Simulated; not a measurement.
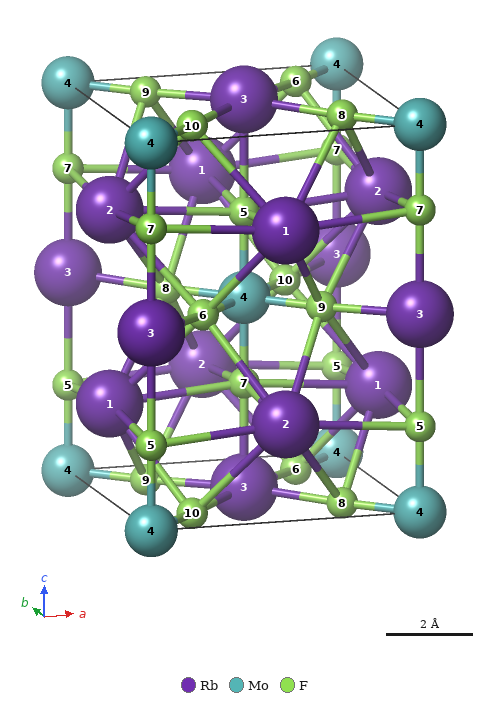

*The structure (ball-and-stick view of the cell 2 times as large as that of the calculation, set on its symmetry axes, seen slightly off an axis; atoms are numbered from 1 in the order of the input). An atom can appear more than once, as a periodic image.*

## Single-point calculation, with input and output: Rb3MoF6

The run: single-point calculation of Rb3MoF6 (10 atoms in the cell). Method and program: DFT PBE, scalar-relativistic, plane waves, PAW, spin-polarised.

The structure derives from a Materials Project entry. Figures and captions count atoms from 1; the log counts them from 0 in places.

**Input file**
```yaml
crystal:
  lattice:
    - [0.0, 4.6467427275, 4.6467427275]
    - [4.6467427275, 0.0, 4.6467427275]
    - [4.6467427275, 4.6467427275, 0.0]
  atoms:
    - { symbol: Rb, position: [0.75, 0.75, 0.75] }
    - { symbol: Rb, position: [0.25, 0.25, 0.25] }
    - { symbol: Rb, position: [0.4892397744, 0.5107602256, 0.5107602256] }
    - { symbol: Mo, position: [0.0, 0.0, 0.0], spin: 1.66 }
    - { symbol: F, position: [0.77939949, 0.22060051, 0.22060051], spin: 0.04 }
    - { symbol: F, position: [0.22060051, 0.22060051, 0.77939949], spin: 0.04 }
    - { symbol: F, position: [0.22060051, 0.77939949, 0.77939949], spin: 0.04 }
    - { symbol: F, position: [0.22060051, 0.77939949, 0.22060051], spin: 0.04 }
    - { symbol: F, position: [0.77939949, 0.22060051, 0.77939949], spin: 0.04 }
    - { symbol: F, position: [0.77939949, 0.77939949, 0.22060051], spin: 0.04 }
magnetization:
  spin_polarized: true
basis:
  ecutwfc: 420
  fft_grid_basis: typed
kpoints:
  mp_grid: { grid: [6, 6, 6] }
hamiltonian:
  xc: pbe
  pseudopotentials: { kind: paw }
scf:
  occupations: { method: gaussian, width: 0.05 }
output:
  forces: true
  stress: true
  eigenvalues: true
  bader: true
  write_density: true
  volumetric_format: npy
  populations: true
```

Launch command:
```bash
dft run input.yaml --threads 2 --pin off --max-ram 4096MiB --backend cpu --events-out ev --progress --plain --runs-dir out
```

**Output**
```
Engine: dft, aarch64-unknown-linux-gnu
Pseudopotentials: kind: paw
Pseudopotential: Rb, paw, valence charge 9, recommended cutoff 420 eV (normal), Rb.paw
Pseudopotential: Mo, paw, valence charge 14, recommended cutoff 420 eV (normal), Mo.paw
Pseudopotential: F, paw, valence charge 7, recommended cutoff 420 eV (normal), F.paw
Functional definition: PBE
  parameter kappa = 0.804
  parameter beta = 0.06672455060314922
  exchange = pbe_x(kappa = kappa, mu = beta*pi^2/3)
  correlation = pbe_c(beta = beta)
Crystal: 10 atoms, lattice volume = 200.667 Å³
Basis set: ecut = 420 eV, 3839 PW (Γ), exchange–correlation on 90×90×90 points (8 copies of the dense FFT grid, shifted against one another)
Bands: 53, of which v1, the nominal top of the filled ones, is band 42 counted from 1 (41 counted from 0)
Symmetry: 8 space group operations
Space group: I4mm (ITA 107), of the structure as read, at distance tolerance 5.9e-5 Å
Magnetic group: BNS 107.227 (UNI 887), of the structure as read, at distance tolerance 5.9e-5 Å
k-points: 30 of 216 (time reversal used)
Non-local potential: Rb, projectors of the file, l = 0: 3, l = 1: 2, l = 2: 2
Non-local potential: Mo, projectors of the file, l = 0: 3, l = 1: 2, l = 2: 2, l = 3: 1
Non-local potential: F, projectors of the file, l = 0: 2, l = 1: 2, l = 2: 1
PAW form: soft (Blöchl's): semilocal exchange-correlation on the pseudo side does not see the compensation charge
PAW one-centre angular grid: Rb, 110 points (default); XC on 64 Gauss nodes
PAW one-centre angular grid: Mo, 590 points (default); XC on 64 Gauss nodes
PAW one-centre angular grid: F, 110 points (default); XC on 64 Gauss nodes
Initial density: superposition of atomic densities (chi_scale 0.1, normalization cell, long waves kept (reshape's long-wave potential 0.04 eV rms))
Starting moments: Σ|m| = 1.9 μB on 7 of 10 sites
Initial wavefunctions: pseudopotential atomic-orbital guess
Functional: x = pbe(κ = 0.804, μ = 0.2195149727645171), c = pbe(β = 0.06672455060314922)
SCF iter   1: F=—  HF=-19627.668836 eV  |F-HF|=—  |Δ(HF+E_count)|=         —  Δρ=6.93e-2 (↑6.93e-2 ↓6.59e-2)  dr2=3.42e1  dr2_m=5.25e-1  M=2.806 μB ∫|m|=2.853 μB  β_m=0.30  ethr=3.10e-3  ⟨swp⟩=9.4  Hψ=14693  notcnv=0  defer=2
Mixer restart at iter 1: flushing history
preconditioner: auto → Kerker (q_TF=auto, 2.355 Å⁻¹)  [metal: Δε(μ)=0.002 eV  Ē_g=10.431 eV  σ=0.050 eV  W_gap=0.02  n_scr=58 (ndim 8)  ℏωp=19.8 eV  f_vac=0.007  D(μ)=5.89/eV (n_scr^D=50)]
spin=Collinear: Kerker preconditioning applied to the charge; magnetization (m = ρ↑ − ρ↓) channel mixes plain (no charge-response kernel on spin).
SCF iter   2: F=—  HF=-19617.978379 eV  |F-HF|=—  |Δ(HF+E_count)|=    9.69e0  Δρ=3.23e-2 (↑3.23e-2 ↓2.94e-2)  dr2=1.13e1  dr2_m=3.26e-1  M=2.861 μB ∫|m|=2.930 μB  β_m=0.42  ethr=3.10e-3  ⟨swp⟩=3.3  Hψ=6518  notcnv=0  defer=284
SCF iter   3: F=—  HF=-19616.535749 eV  |F-HF|=—  |Δ(HF+E_count)|=    1.44e0  Δρ=1.55e-2 (↑1.55e-2 ↓1.43e-2)  dr2=2.97e0  dr2_m=1.17e-1  M=2.991 μB ∫|m|=3.093 μB  β_m=0.71  ethr=3.10e-3  ⟨swp⟩=3.7  Hψ=5893  notcnv=0  defer=336
SCF iter   4: F=—  HF=-19617.454703 eV  |F-HF|=—  |Δ(HF+E_count)|=   9.19e-1  Δρ=6.32e-3 (↑6.32e-3 ↓4.40e-3)  dr2=3.73e-1  dr2_m=1.49e-2  M=3.000 μB ∫|m|=3.090 μB  β_m=0.86  ethr=3.10e-3  ⟨swp⟩=4.2  Hψ=6326  notcnv=0  defer=339
SCF iter   5: F=—  HF=-19617.408345 eV  |F-HF|=—  |Δ(HF+E_count)|=   4.64e-2  Δρ=2.04e-3 (↑2.04e-3 ↓1.86e-3)  dr2=7.79e-2  dr2_m=3.47e-4  M=3.000 μB ∫|m|=3.084 μB  β_m=0.93  ethr=4.49e-4  ⟨swp⟩=3.4  Hψ=4935  notcnv=0  defer=375
SCF iter   6: F=—  HF=-19617.412409 eV  |F-HF|=—  |Δ(HF+E_count)|=   4.06e-3  Δρ=1.14e-3 (↑1.14e-3 ↓9.40e-4)  dr2=1.03e-2  dr2_m=1.32e-4  M=3.000 μB ∫|m|=3.083 μB  β_m=0.96  ethr=9.39e-5  ⟨swp⟩=3.2  Hψ=4917  notcnv=0  defer=379
SCF iter   7: F=—  HF=-19617.416583 eV  |F-HF|=—  |Δ(HF+E_count)|=   4.17e-3  Δρ=6.87e-4 (↑6.87e-4 ↓6.86e-4)  dr2=3.01e-3  dr2_m=7.76e-6  M=3.000 μB ∫|m|=3.085 μB  β_m=0.91  ethr=1.24e-5  ⟨swp⟩=2.1  Hψ=5725  notcnv=0  defer=373
SCF iter   8: F=—  HF=-19617.416476 eV  |F-HF|=—  |Δ(HF+E_count)|=   1.08e-4  Δρ=2.78e-4 (↑2.77e-4 ↓2.78e-4)  dr2=6.34e-4  dr2_m=3.35e-6  M=3.000 μB ∫|m|=3.085 μB  β_m=0.92  ethr=3.62e-6  ⟨swp⟩=2.1  Hψ=5501  notcnv=0  defer=371
SCF iter   9: F=—  HF=-19617.416645 eV  |F-HF|=—  |Δ(HF+E_count)|=   1.69e-4  Δρ=8.84e-5 (↑8.84e-5 ↓8.71e-5)  dr2=1.56e-4  dr2_m=3.33e-7  M=3.000 μB ∫|m|=3.085 μB  β_m=0.96  ethr=7.64e-7  ⟨swp⟩=2.0  Hψ=4511  notcnv=0  defer=371
SCF iter  10: F=—  HF=-19617.416639 eV  |F-HF|=—  |Δ(HF+E_count)|=   6.50e-6  Δρ=5.04e-5 (↑4.31e-5 ↓5.04e-5)  dr2=2.10e-5  dr2_m=1.51e-7  M=3.000 μB ∫|m|=3.085 μB  β_m=0.98  ethr=1.87e-7  ⟨swp⟩=2.3  Hψ=5022  notcnv=0  defer=371
SCF iter  11: F=—  HF=-19617.416292 eV  |F-HF|=—  |Δ(HF+E_count)|=   3.46e-4  Δρ=2.84e-5 (↑2.84e-5 ↓2.63e-5)  dr2=5.47e-6  dr2_m=1.27e-8  M=3.000 μB ∫|m|=3.085 μB  β_m=0.94  ethr=2.53e-8  ⟨swp⟩=2.0  Hψ=5654  notcnv=0  defer=371
SCF iter  12: F=—  HF=-19617.416292 eV  |F-HF|=—  |Δ(HF+E_count)|=   8.79e-7  Δρ=1.30e-5 (↑1.24e-5 ↓1.30e-5)  dr2=1.23e-6  dr2_m=4.21e-9  M=3.000 μB ∫|m|=3.085 μB  β_m=0.94  ethr=6.59e-9  ⟨swp⟩=2.0  Hψ=5167  notcnv=0  defer=371
SCF iter  13: F=—  HF=-19617.416292 eV  |F-HF|=—  |Δ(HF+E_count)|=   1.76e-7  Δρ=5.23e-6 (↑5.10e-6 ↓5.23e-6)  dr2=2.40e-7  dr2_m=1.22e-10  M=3.000 μB ∫|m|=3.085 μB  β_m=0.94  ethr=1.48e-9  ⟨swp⟩=2.0  Hψ=4883  notcnv=0  defer=371
SCF iter  14: F=-19617.416292 eV  HF=-19617.416292 eV  |F-HF|=1.66e-8  |Δ(HF+E_count)|=   7.84e-8  Δρ=3.00e-6 (↑2.57e-6 ↓3.00e-6)  dr2=5.34e-8  dr2_m=2.93e-10  M=3.000 μB ∫|m|=3.085 μB  ethr=1.20e-10  ⟨swp⟩=11.5  Hψ=17009  notcnv=0
SCF 1 converged in 14 iterations: F = -19617.416292 eV  dr2 = 5.34e-8
  greatest PAW one-centre occupation: 0.999 electrons in one spin orbital (limit 2), on the Mo atom at site 3 (counted from 0), in its partial waves of l = 0
```

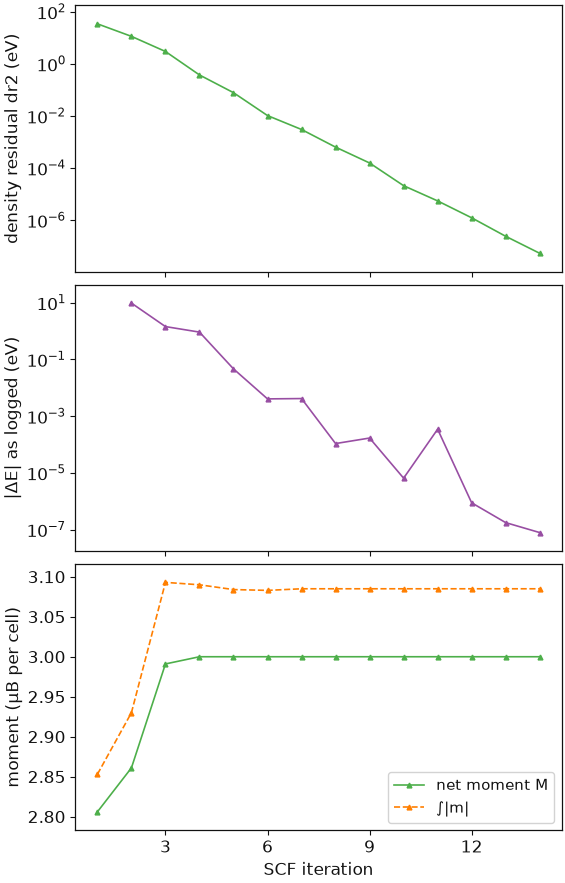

*Convergence of the self-consistent field: density residual dr2, size of the energy change and magnetic moment against the SCF iteration.*

The residual falls at every step. The net moment goes from 2.8 to 3.0 μB per cell.

```
SCF converged after 14 iterations
Magnetization: 3.0000 μB (43.0000 up, 40.0000 down)
Absolute magnetization: 3.0932 μB (∫|ρ↑−ρ↓|, with the PAW one-centre terms)
Spin contamination: 0.0063 ħ² per cell (⟨S²⟩ above its minimum at these occupations)
Per-site moments (μB) at R_I (Å): [(0.001129111034244544, 1.3600469806529276), (0.0011291110342448575, 1.3600469806529278), (-0.0003346664047748279, 1.029845477241611), (1.662254963555875, 0.8456858978083652), (0.04290890498914234, 0.8456858978083652), (0.042010935101581576, 0.8456858978083652), (0.04087390089593909, 0.8456858978083652), (0.042010935101581555, 0.8456858978083652), (0.042010935101581506, 0.8456858978083652), (0.042010935101581603, 0.8456858978083652)]
Free energy (F): -19617.416292 eV
Harris-Foulkes:  -19617.416292 eV  (|F-HF|=1.66e-8)
Internal energy: -19617.416292 eV  (E = F + TS)
E sigma→0 (E₀):  -19617.416292 eV
Fermi energy:    7.049168 eV
--- Per-component energies (eV) ---
  E_band       = -676.997888
  E_kinetic    = 2261.215112
  E_local      = -7623.077884  (includes V_loc(G=0)·N_el)
  E_nonlocal   = 1105.911234
  E_hartree    = 2743.428846
  E_xc         = -1056.548990
  E_vxc        = -1256.257014  (∫ρ·V_xc dr)
  E_paw        = -12259.006060  (= ΣΔE_a)
  E_vpaw       = -651.645870  (= ΣTr[D̂ρ^β])
  E_aug_tail   = 0.012473  (compensation charges beyond the density's cutoff)
  E_ewald      = -4789.351023
  E_smearing   = -0.000000  (= −TS)
  E_closure    = -0.000000  (closes the sum)
  Σ components = -19617.416292   (vs F -19617.416292, Δ=0.00e0)
--- Forces (eV/Å), atoms counted from 1 ---
  atom   1  Rb     0.03008465     0.00000000     0.00000000
  atom   2  Rb     0.03008465     0.00000000    -0.00000000
  atom   3  Rb    -0.51732940     0.00000000     0.00000000
  atom   4  Mo     0.12244488    -0.00000000     0.00000000
  atom   5  F      0.21240456     0.00000000     0.00000000
  atom   6  F     -0.01071268     0.00000000     0.08068317
  atom   7  F      0.16517629    -0.00000000     0.00000000
  atom   8  F     -0.01071268     0.08068317     0.00000000
  atom   9  F     -0.01071268    -0.08068317     0.00000000
  atom  10  F     -0.01071268     0.00000000    -0.08068317
  max |Σ_I F_I| component: 1.49e-5 eV/Å
--- Stress (GPa, compression-positive) ---
        1.998676       0.000000       0.000000
        0.000000       1.792060       0.000000
        0.000000       0.000000       1.792060
  P = ⅓ Tr σ = 1.8609 GPa (18.609 kbar)
--- Band table (eV; the first three rows and the last of 60) ---
  k-point 0 ↑: bands = ["-55.7279", "-30.0071", "-30.0067", "-30.0067", "-21.6472", "-21.6284", "-20.2848", "-17.8487", "-17.7939", "-17.7634", "-17.5555", "-17.5555", "-17.5293", "-5.8050", "-5.8050", "-5.8011", "-5.7154", "-5.7143", "-5.7143", "-4.5422", "-4.5272", "-4.5272", "-0.7226", "-0.7151", "-0.5475", "-0.1333", "-0.1333", "-0.1281", "0.6838", "0.6838", "0.6901", "1.0633", "1.0633", "1.0709", "1.2362", "1.2362", "1.2456", "1.4884", "1.4946", "1.4946", "6.1928", "6.1928", "6.1932", "7.7789", "9.3980", "9.4004", "10.7858", "10.7874", "11.2156", "11.2207", "11.2207", "11.9229", "11.9494"]
  k-point 1 ↑: bands = ["-55.7279", "-30.0071", "-30.0067", "-30.0067", "-21.6454", "-21.6292", "-20.2837", "-17.8749", "-17.7953", "-17.7678", "-17.5510", "-17.5418", "-17.5182", "-5.7967", "-5.7951", "-5.7874", "-5.7172", "-5.7161", "-5.7007", "-4.5570", "-4.5431", "-4.5391", "-0.6385", "-0.6314", "-0.4593", "-0.1505", "-0.1231", "-0.1195", "0.6107", "0.6413", "0.6481", "1.0317", "1.0350", "1.0801", "1.1448", "1.1847", "1.1894", "1.4698", "1.4748", "1.4780", "6.2107", "6.2126", "6.2138", "8.0487", "9.4817", "9.4837", "10.8659", "10.8690", "11.1390", "11.3374", "11.3424", "11.6252", "11.9062"]
  k-point 2 ↑: bands = ["-55.7279", "-30.0071", "-30.0067", "-30.0067", "-21.6410", "-21.6318", "-20.2814", "-17.9177", "-17.8006", "-17.7760", "-17.5424", "-17.5286", "-17.4888", "-5.7779", "-5.7744", "-5.7470", "-5.7234", "-5.7218", "-5.6849", "-4.5900", "-4.5699", "-4.5623", "-0.4329", "-0.4266", "-0.2401", "-0.1749", "-0.1002", "-0.0969", "0.4265", "0.5054", "0.5124", "0.9457", "0.9612", "0.9635", "1.1018", "1.1021", "1.1148", "1.4301", "1.4349", "1.4427", "6.2474", "6.2516", "6.2527", "8.7563", "9.6472", "9.6487", "10.6174", "11.1251", "11.1295", "11.4997", "11.5807", "11.5874", "11.8094"]
  k-point 29 ↓: bands = ["-54.0048", "-28.1319", "-28.1315", "-28.1315", "-21.6361", "-21.6334", "-20.2818", "-17.8481", "-17.7210", "-17.6464", "-17.4607", "-17.4591", "-17.4117", "-5.7816", "-5.7589", "-5.7489", "-5.7032", "-5.6745", "-5.6525", "-4.5705", "-4.5408", "-4.5290", "-0.5606", "-0.4535", "-0.1666", "0.0457", "0.2010", "0.2942", "0.5561", "0.6366", "0.6829", "1.0767", "1.1140", "1.1271", "1.1745", "1.2584", "1.2823", "1.3729", "1.4632", "1.5577", "8.5024", "8.5620", "8.5847", "10.0036", "10.0053", "10.4172", "10.6269", "10.9527", "11.3199", "11.6615", "11.8639", "11.9127", "12.1952"]
--- Löwdin populations: 10 sites ---
  site symbol       q [e]    m [muB]
     0     Rb      8.1338     0.0103
     1     Rb      8.1338     0.0103
     2     Rb      8.1332    -0.0007
     3     Mo     12.5988     2.6435
     4      F      7.6068     0.0462
     5      F      7.6095     0.0451
     6      F      7.6125     0.0437
     7      F      7.6095     0.0451
     8      F      7.6095     0.0451
     9      F      7.6095     0.0451
  spilling = 0.004134 (of n_electrons = 83.000000)
--- Bader charges: 10 sites ---
  site symbol  charge [e]  shift [e]    m [muB]
     0     Rb      0.9145     0.0000     0.0034
     1     Rb      0.9145     0.0000     0.0034
     2     Rb      0.8836     0.0000     0.0042
     3     Mo      1.9969     0.0010     2.5463
     4      F     -0.7845     0.0002     0.0744
     5      F     -0.7850     0.0002     0.0738
     6      F     -0.7851     0.0002     0.0731
     7      F     -0.7850     0.0002     0.0738
     8      F     -0.7850     0.0002     0.0738
     9      F     -0.7850     0.0002     0.0738
  estimated error of the sums over rays = 1.6e-4 e
```

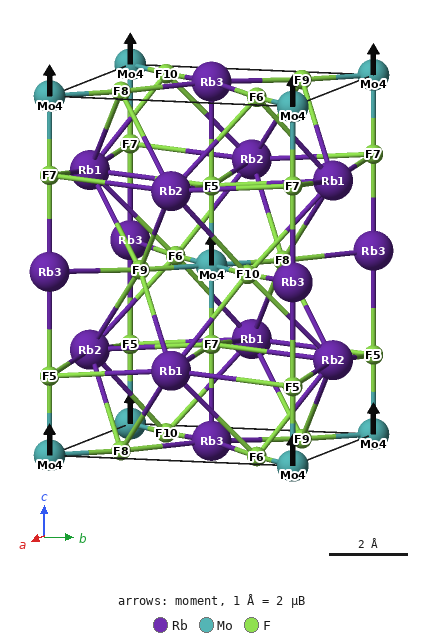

*Magnetic moments of the sites as black arrows (ball-and-stick view of the cell 2 times as large as that of the calculation, set on its symmetry axes, seen slightly off an axis; atoms are numbered from 1 in the order of the input); small moments hardly show. The run is collinear, so the axis drawn is arbitrary.*

Site moments: Mo4 (1.66 μB). They are counted near the atoms and needn't add up to the moment of the cell.

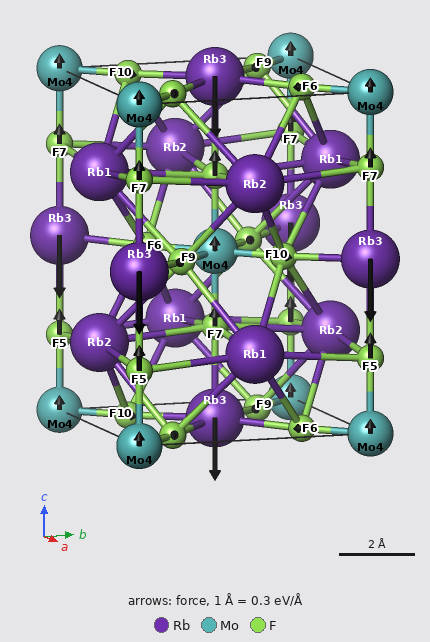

*Forces on the atoms as black arrows (ball-and-stick view of the cell 2 times as large as that of the calculation, set on its symmetry axes, seen slightly off an axis; atoms are numbered from 1 in the order of the input); the smallest are left out.*

The largest act on Rb3 (0.52 eV/Å); F5 (0.21 eV/Å); F7 (0.17 eV/Å). The geometry is not a stationary point of this energy.

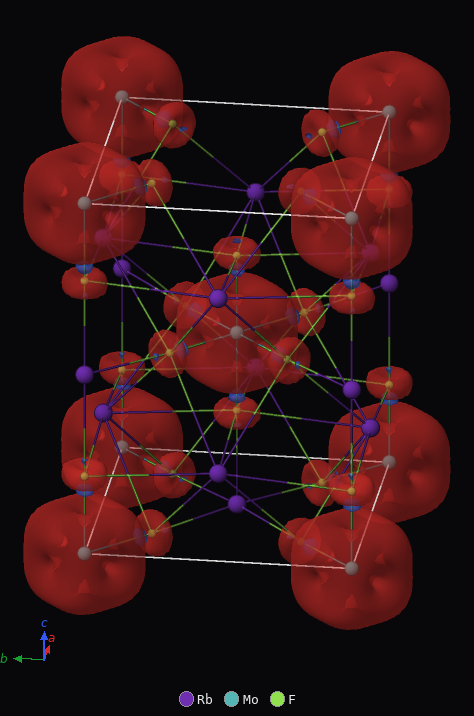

*Isosurfaces of the magnetisation density (up minus down) at +0.03 (red) and −0.03 e/Å³ (blue), seen at an oblique angle. Sticks mark near contacts. The outline is the cell set on symmetry axes.*

The cell of the calculation (10 atoms) carries 3.0 μB net. Core electrons are frozen (PAW), so the fields are smoothed inside the atomic spheres.

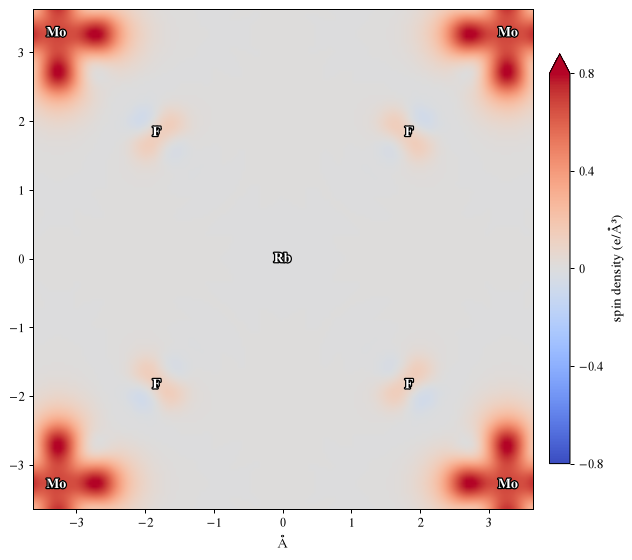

*Spin density on the (001) plane of the conventional cell.*

The cell of the calculation (10 atoms) carries 3.0 μB net.

**Summary**

| quantity | value |
| --- | --- |
| outcome | converged |
| space group (tolerance 0.01 Å) | I4mm (107) |
| electrons treated | 83 |
| free energy | −19617.4163 eV |
| Fermi energy | 7.049 eV |
| gap on the k-point mesh | 1.46 eV |
| net moment of the cell | 3.00 μB |
| integrated absolute moment | 3.09 μB |
| pressure | 1.86 GPa |
| largest force (length of the vector) | 0.517 eV/Å |
| hardware | 2 threads of Arm Neoverse N1, 98 GiB of memory available, shared host |
| wall time | 2.3 min (CPU time 4.6 min) |
| peak memory | 0.74 GiB |
